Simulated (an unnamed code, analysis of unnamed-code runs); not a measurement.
**BP (F-43m):V_B, thermodynamic levels from a 54-atom cell**

Wanted: the transition levels of a vacancy in BP (F-43m), from a cell of 54 host atoms with 1 B taken out.

Method: place-levels on PBE runs: charge-transition levels and formation energies with image-charge correction and potential alignment at the atomic sites; PAW set soft_1, in the unnamed code.

**1. Starting point**

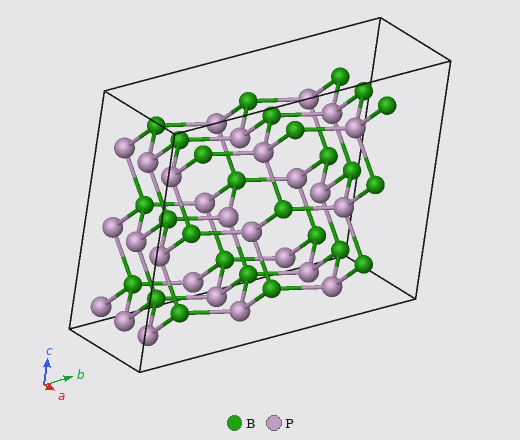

Start, viewed slightly off an axis; boron green, phosphorus pink.

The cell holds 53 atoms: 26 B and 27 P. Its edges and angles: a = 9.648 Å, b = 9.648 Å, c = 9.648 Å, α = 60.0°, β = 60.0°, γ = 60.0°. It derives from BP (space group F-43m). Nearest the centre at fractional (0.667, 0.333, 0.667): P22 at 1.97 Å, P40 at 1.97 Å, P24 at 1.97 Å, P28 at 1.97 Å, B9 at 3.22 Å, B5 at 3.22 Å, B37 at 3.22 Å, B25 at 3.22 Å.

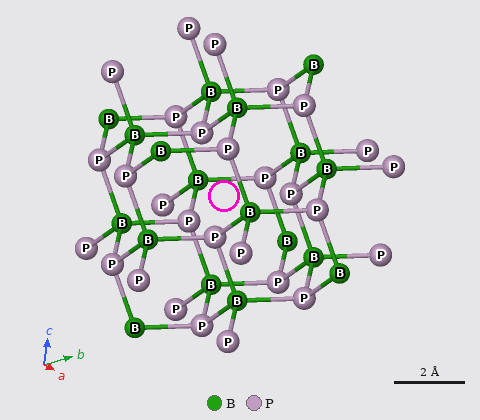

The atoms within 5 Å of the centre. A ring marks the centre wherever it is empty.

Known beforehand: the electronic dielectric constant, 9.31, and the static one, 9.42, computed on the host (DFPT, PBEsol, on the r2SCAN cell), and a cell off the functional's own equilibrium shifts the ionic part.

The cell's shortest repeat is 9.6 Å.

**2. The runs of each charge state**

A transition level is the Fermi level at which two charge states cost the same, so each charge needs its own total energy, at its own relaxed structure.

Each atom starts 0.05 Å or so off its site in a random direction: a symmetric start keeps its symmetry, and would miss off-centre moves and Jahn–Teller distortions. Forces are taken at the zone centre alone. The cell holds 1 electron more than the neutral one, with a uniform background that keeps it neutral on the whole.

The sampling was tested on the host first: at the k-points planned (1x1x1 Gamma-centred) its energy lies 0.311 eV an atom from the dense-mesh value, so the final energies take a denser sampling.

One of the inputs; charge, spin and start change from state to state.

Contents of qm1.relax_smeared/input.yaml:

```yaml
crystal:
  lattice:
    - [0.0, 6.82214757, 6.82214757]
    - [6.82214757, 0.0, 6.82214757]
    - [6.82214757, 6.82214757, 0.0]
  atoms:
    - { symbol: B, position: [0.0, 0.0, 0.0] }
    - { symbol: P, position: [0.25, 0.25, 0.25] }
[... 2 atom lines left out ...]
    - { symbol: B, position: [0.0, 0.0, 0.66666667] }
[... 3 atom lines left out ...]
    - { symbol: B, position: [0.0, 0.33333333, 0.33333333] }
    - { symbol: P, position: [0.25, 0.58333333, 0.58333333] }
    - { symbol: B, position: [0.0, 0.33333333, 0.66666667] }
[... 10 atom lines left out ...]
    - { symbol: P, position: [0.58333333, 0.25, 0.58333333] }
[... 1 atom line left out ...]
    - { symbol: P, position: [0.58333333, 0.25, 0.91666667] }
    - { symbol: B, position: [0.33333333, 0.33333333, 0.0] }
    - { symbol: P, position: [0.58333333, 0.58333333, 0.25] }
[... 1 atom line left out ...]
    - { symbol: P, position: [0.58333333, 0.58333333, 0.58333333] }
    - { symbol: B, position: [0.33333333, 0.33333333, 0.66666667] }
[... 5 atom lines left out ...]
    - { symbol: B, position: [0.33333333, 0.66666667, 0.66666667] }
[... 1 atom line left out ...]
    - { symbol: B, position: [0.66666667, 0.0, 0.0] }
[... 2 atom lines left out ...]
    - { symbol: P, position: [0.91666667, 0.25, 0.58333333] }
    - { symbol: B, position: [0.66666667, 0.0, 0.66666667] }
    - { symbol: P, position: [0.91666667, 0.25, 0.91666667] }
    - { symbol: B, position: [0.66666667, 0.33333333, 0.0] }
[... 1 atom line left out ...]
    - { symbol: B, position: [0.66666667, 0.33333333, 0.33333333] }
[... 4 atom lines left out ...]
    - { symbol: B, position: [0.66666667, 0.66666667, 0.33333333] }
    - { symbol: P, position: [0.91666667, 0.91666667, 0.58333333] }
    - { symbol: B, position: [0.66666667, 0.66666667, 0.66666667] }
    - { symbol: P, position: [0.91666667, 0.91666667, 0.91666667] }
  host:
    repeats: [3, 3, 3]
    atoms:
      - { symbol: B, position: [0.0, 0.0, 0.0] }
      - { symbol: P, position: [0.75, 0.75, 0.75] }
total_charge: -1
basis:
  ecutwfc: 420
  xc_grid: 2
hamiltonian:
  xc: pbe
  pseudopotentials: { kind: paw, paw: { folder: soft_1 } }
kpoints:
  mp_grid: { grid: [1, 1, 1] }
scf:
  occupations: { method: fermi_dirac, width: 0.01 }
  max_iter: 100
output:
  forces: true
  charged_corrections:
    epsilon: 9.31
    static_epsilon: 9.42
    defect_position: [0.666667, 0.333333, 0.666667]
relax:
  f_tol: 0.01
  max_steps: 80
  random_displacement: { amplitude: 0.05, seed: 2554 }
checkpoint:
  write: "../qm1.relax_smeared.run"
  compress: false
  write_wavefunctions: true
  write_every: 100000
```

Launch:

```
dft run input.yaml --threads 4 --pin off --max-ram 7536MiB --backend cpu --events-out ev --progress --plain --runs-dir out
```

Defect states can disperse in a cell of this size, so the energy is taken again at a 2×2×2 shifted mesh, on the relaxed structure.

The run of this state that the levels use, under PBE:

Contents of qm1.point/input.yaml:

```yaml
crystal:
  checkpoint: "../qm1.relax_smeared.run"
  host: checkpoint
total_charge: -1
basis:
  ecutwfc: 420
  xc_grid: 2
hamiltonian:
  xc: pbe
  pseudopotentials: { kind: paw, paw: { folder: soft_1 } }
kpoints:
  mp_grid: { grid: [2, 2, 2], shift: [0.5, 0.5, 0.5] }
scf:
  occupations: { method: fermi_dirac, width: 0.01 }
  max_iter: 100
output:
  forces: true
  eigenvalues: true
  charged_corrections:
    epsilon: 9.31
    static_epsilon: 9.42
    defect_position: [0.666667, 0.333333, 0.666667]
  eigenstates: { localisation: true }
  populations: true
  band_densities: [{ bands: [v1, v1] }, { bands: [c1, c1] }]
  write_density: true
  write_potential: true
  volumetric_format: npy
checkpoint:
  read: "../qm1.relax_smeared.run"
  write: "../qm1.point.run"
  compress: false
  write_wavefunctions: false
  write_every: 100000
```

Relaxations under PBE at the zone centre alone; times on 4 threads of Arm Neoverse N1, shared host:

```tsv
charge	moment (μB)	occupations	outcome	steps	largest displacement against the far atoms (Å)	time
−1	0	fermi-dirac	converged	12	0.19	54 s
−1	2	fermi-dirac	converged	13	0.51	2.3 min
0	1	fermi-dirac	converged	7	0.20	78 s
0	3	fermi-dirac	converged	5	0.18	44 s
```

Single points under PBE at a 2×2×2 shifted mesh; times on 4 threads of Arm Neoverse N1, shared host:

```tsv
charge	moment (μB)	occupations	outcome	time
−1	0	fermi-dirac	converged	58 s
−1	2	fermi-dirac	converged	2 min
0	1	fermi-dirac	converged	2.3 min
0	3	fermi-dirac	converged	1.7 min
```

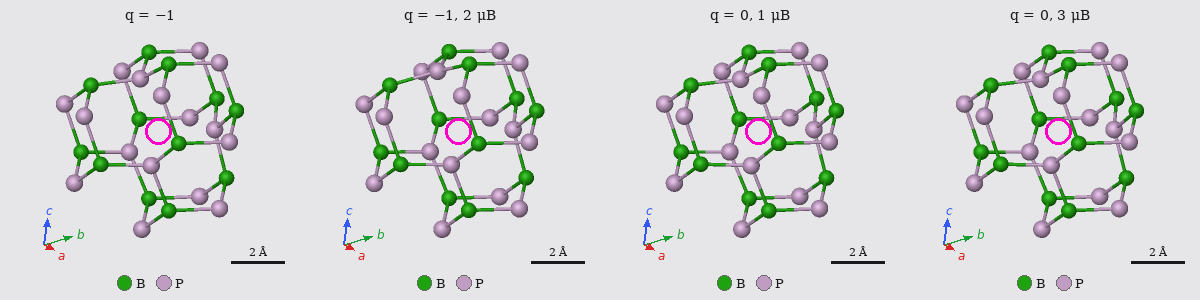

The structures near the centre after relaxation with PBE, by charge. A ring marks the centre wherever it is empty.

Distances (Å) from the ideal centre to the nearest atoms after relaxation with PBE:

```tsv
charge	moment (μB)	1.	2.	3.	4.	5.	6.
−1	0	P 2.16	P 2.16	P 2.17	P 2.17	B 3.22	B 3.22
−1	2	P 2.10	P 2.11	P 2.11	P 2.47	B 3.20	B 3.20
0	1	P 2.14	P 2.14	P 2.15	P 2.17	B 3.22	B 3.22
0	3	P 2.14	P 2.15	P 2.15	P 2.15	B 3.22	B 3.22
```

**3. Placing the levels, PBE**

A charged cell interacts with its images and the background, and its potential has another zero than the host's. place-levels removes the first by a point-charge model, screened by the static dielectric constant since the ions have relaxed around the charge, and the second by comparing potentials at atoms far from the defect.

The host is a run of the defect-free crystal in the same cutoffs, grids and k-points, so that basis and sampling errors cancel in part in the differences. The host is run in a cell of 2 atoms on a matching mesh. Its band edges are searched through the zone by a band path, so the gap is smaller than, or equal to, that on the mesh. Chemical potentials are energies per atom of B (alpha-rhombohedral (B12)), run with the same functional and cutoff.

Contents of levels.point.yaml:

```yaml
host:
  run: host.point.run
states: [qm1.point.run, qm1_M2.point.run, q0_M1.point.run, q0_M3.point.run]
geometry_from:
  qm1.point.run: qm1.relax_smeared.run
  qm1_M2.point.run: qm1_M2.relax_smeared.run
  q0_M1.point.run: q0_M1.relax_smeared.run
  q0_M3.point.run: q0_M3.relax_smeared.run
chemical_potentials:
  B:
    energy: -155.916057
    dataset: <sha256 of the dataset>
epsilon: 9.31
static_epsilon: 9.42
vertical:
  - { from: qm1.point.run, to: qm1.point_neutral.run }
  - { from: qm1_M2.point.run, to: qm1_M2.point_neutral.run }
```

Launch:

```
dft place-levels levels.point.yaml -- --threads 4 --pin off --max-ram 7536MiB
```

Numbers of over 12 decimals in the logs are rounded to 6 here.

The log of the run:

```text
[... repeated set-up lines and file paths are left out, and long positions are rounded to six places ...]
(0/-1) 1.226 eV above the valence edge, 0.022 eV under the conduction edge
formation energy of charge 0: +4.107 eV with the Fermi level at the valence edge
formation energy of charge -1: +5.333 eV with the Fermi level at the valence edge
vertical -1 to 0: no energy, since no alignment is typed
  the change from vertical[0].from (qm1.point.run) to vertical[0].to (qm1.point_neutral.run): by its potential at epsilon 9.31 it stands at 0.612 0.278 0.616, with an rms radius of about 2.4 Å (1.4 1.4 1.5 Å across the planes of the cell's vectors); [...]
vertical -1 to 0: no energy, since no alignment is typed
  the change from vertical[1].from (qm1_M2.point.run) to vertical[1].to (qm1_M2.point_neutral.run): by its potential at epsilon 9.31 it stands at 0.610 0.277 0.613, with an rms radius of about 2.9 Å (1.6 1.6 1.9 Å across the planes of the cell's vectors); [...]
  edges by pbe, gap 1.248 eV; the host is sampled to repeats of 19.30 Å
  the defect's cells are sampled to repeats of 19.30 Å, like sampling
  charge 0: +0.000 eV for its dipole among its images, +0.000 omitted
  states[2] (q0_M1.point.run): levels filled in part (TS 0.005 eV): its energy is of no whole electron's
  charge -1: -24465.7040 eV with its correction of +0.462 eV, at epsilon 9.42, aligned at sites: -0.2047 eV, mean over 19 atomic sites at or beyond 4.82 Å from the defect at [0.6667, 0.3333, 0.6667], with +0.000000 for the charge's moments and without [...]
  states[0] (qm1.point.run): levels filled in part (TS 0.017 eV): its energy is of no whole electron's
  charge 0: states[3] (q0_M3.point.run) stands 0.498 eV higher, with a moment of 3.00 μB against 1.00
  charge -1: states[1] (qm1_M2.point.run) stands 0.235 eV higher, with a moment of 2.00 μB against 0.00
  of states[2] (q0_M1.point.run): its moments are held at its close (magnetization.spin_locking), by a field of 0.003 eV a Bohr magneton, and its energy and levels are of the state that this holds: a run that lets them go can end lower
  of states[0] (qm1.point.run): it parts from the run at its places by a charge that spreads by about 1.5 Å along one vector (1.4 Å or more is wide), by its potential at epsilon 9.31, taken for that of held ions (one typed too small widens it), where the cell [...]
  of states[3] (q0_M3.point.run): its moments are held at its close (magnetization.spin_locking), by a field of 0.266 eV a Bohr magneton, and its energy and levels are of the state that this holds: a run that lets them go can end lower
  of states[1] (qm1_M2.point.run): it parts from the run at its places by a charge that spreads by about 1.9 Å along one vector (1.4 Å or more is wide), by its potential at epsilon 9.31, taken for that of held ions (one typed too small widens it), where the [...]
  vertical[0].from (qm1.point.run): levels filled in part (TS 0.017 eV): its energy is of no whole electron's
  of vertical[0].from (qm1.point.run): it parts from the run at its places by a charge that spreads by about 1.5 Å along one vector (1.4 Å or more is wide), by its potential at epsilon 9.31, taken for that of held ions (one typed too small widens it), where [...]
  vertical[0].to (qm1.point_neutral.run): levels filled in part (TS 0.003 eV): its energy is of no whole electron's
  of vertical[0].to (qm1.point_neutral.run): its moments are held at its close (magnetization.spin_locking), by a field of 0.005 eV a Bohr magneton, and its energy and levels are of the state that this holds: a run that lets them go can end lower
  of vertical[1].from (qm1_M2.point.run): it parts from the run at its places by a charge that spreads by about 1.9 Å along one vector (1.4 Å or more is wide), by its potential at epsilon 9.31, taken for that of held ions (one typed too small widens it), [...]
  vertical[1].to (qm1_M2.point_neutral.run): levels filled in part (TS 0.003 eV): its energy is of no whole electron's
```

Elapsed: 0.52 s, on 4 threads of Arm Neoverse N1, shared host.

Levels between the charges placed, in eV above the valence top:

```tsv
	gap (eV)	(0/−1)
PBE	1.25	1.23
```

Corrections by state:

```tsv
charge	moment (μB)	image terms and alignment (eV)	band filling (eV)	ε used	over the lowest of its charge, as the program ranks them, band filling apart (eV)
0	1.0	0.000	-	-	0.000
−1	0.0	0.462	-	9.42	0.000
0	3.0	0.000	-	-	0.498
−1	2.0	0.455	-	9.42	0.235
```

The charged structures listed were also run neutral, and place-levels reads from each pair, by the potential or the spins, how wide the charge is by which they differ; that can be the carrier of either run.

```tsv
charge	rms radius (Å)	spread where it is widest against the cell (Å)	wide from (Å)	reading
−1	2.4	1.45	1.36	wide
```

The neutral runs of these pairs need not share the spin of the lowest neutral state, and very wide values only mean spread over the cell.

From the program's caveats on the states, each cut to its opening words:

- charge 0 (1 μB): its moments are held at its close (magnetization.spin_locking), by a field of 0.003 eV a Bohr magneton, and its energy and levels are of the state that this [...]
- charge −1: it parts from the run at its places by a charge that spreads by about 1.5 Å along one vector (1.4 Å or more is wide), by its potential at epsilon 9.31, taken [...]
- charge −1: its alignment with the host at atomic sites is doubtful: the mean over the far sites moves by +0.1249 eV from their farther parts to their nearer, more than [...]
- charge −1: the host's ions (past the first shell or, of a walk that freed a part, those that it held) aren't shown at rest: they stand up to 0.019 Å off their sites, 4.03 [...]
- charge 0 (3 μB): its moments are held at its close (magnetization.spin_locking), by a field of 0.266 eV a Bohr magneton, and its energy and levels are of the state that this [...]
- charge −1 (2 μB): it parts from the run at its places by a charge that spreads by about 1.9 Å along one vector (1.4 Å or more is wide), by its potential at epsilon 9.31, taken [...]
- charge −1 (2 μB): its alignment with the host at atomic sites is doubtful: the mean over the far sites moves by +0.1123 eV from their farther parts to their nearer, more than [...]
- charge −1 (2 μB): the host's ions (past the first shell or, of a walk that freed a part, those that it held) aren't shown at rest: they stand up to 0.054 Å off their sites, 4.18 [...]

The host's formation energy from the elements is -0.430 eV per atom; it sets how far the chemical potentials can move.

Formation energies (eV), B-rich (Δμ(B) = 0.00 eV, Δμ(P) = -0.86 eV):

```tsv
charge	Fermi level at the valence top	at the conduction bottom
0	4.11	4.11
−1	5.33	4.09
```

Formation energies (eV), P-rich (Δμ(P) = 0.00 eV, Δμ(B) = -0.86 eV):

```tsv
charge	Fermi level at the valence top	at the conduction bottom
0	3.25	3.25
−1	4.47	3.23
```

**4. Summary of results**

| Quantity | Value |
| --- | --- |
| gap of the host | 1.25 eV (PBE) |
| level (0/minus 1) | 1.23 eV above the valence top |
| lowest of the charges placed, just above the valence top (0.02 eV) | 0 |
| lowest of the charges placed, just below the conduction bottom (0.02 eV) | −1 |
| lowest formation energy at mid-gap of the charges run, B-rich | 4.11 eV |
| lowest formation energy at mid-gap of the charges run, P-rich | 3.25 eV |

Of the charges placed (−1 and 0), the lowest changes at 1.23 eV (0/−1) above the valence top, in a gap of 1.25 eV. (0/−1) lies nearer to a band edge than the share of the finite-size correction in it (0.46 eV), and that correction holds for a localised charge alone. (0/−1) lies 0.02 eV from a band edge, less than the doubt on such levels. Charges above 0 and below −1 were not placed, so these runs say nothing of levels that involve them. States placed: 0 at 1 μB and 3 μB; −1 at 0 μB and 2 μB. Other spin states or structures, where not listed, weren't placed. The program doubts the alignment of potentials for at least one state, a sign that the cell is small. Keep in mind: PBE makes the gap too small and tends to spread out bound carriers; force components of up to 1.21 eV/Å remain in a run at the final settings.

[Logs are printed without paths, hosts, clocks, repeated set-up lines and the standing remarks that a program may print on its own settings, such as how far it seeks lower states.]

[Hosts, paths, dates, database ids (printed as entryN), source tags and the programs' standing remarks are cut or masked in the printed files.]

[Where a table of states has a column of steps, it counts the stored structures, which are thinned; the runs took as many ionic steps or more.]

[A defect's name tells the site on which it was built; relaxed atoms can leave that site.]

[For some hosts the program warned that the k-mesh of the response run may be too coarse for force constants and the static dielectric constant; such warnings are not shown here.]
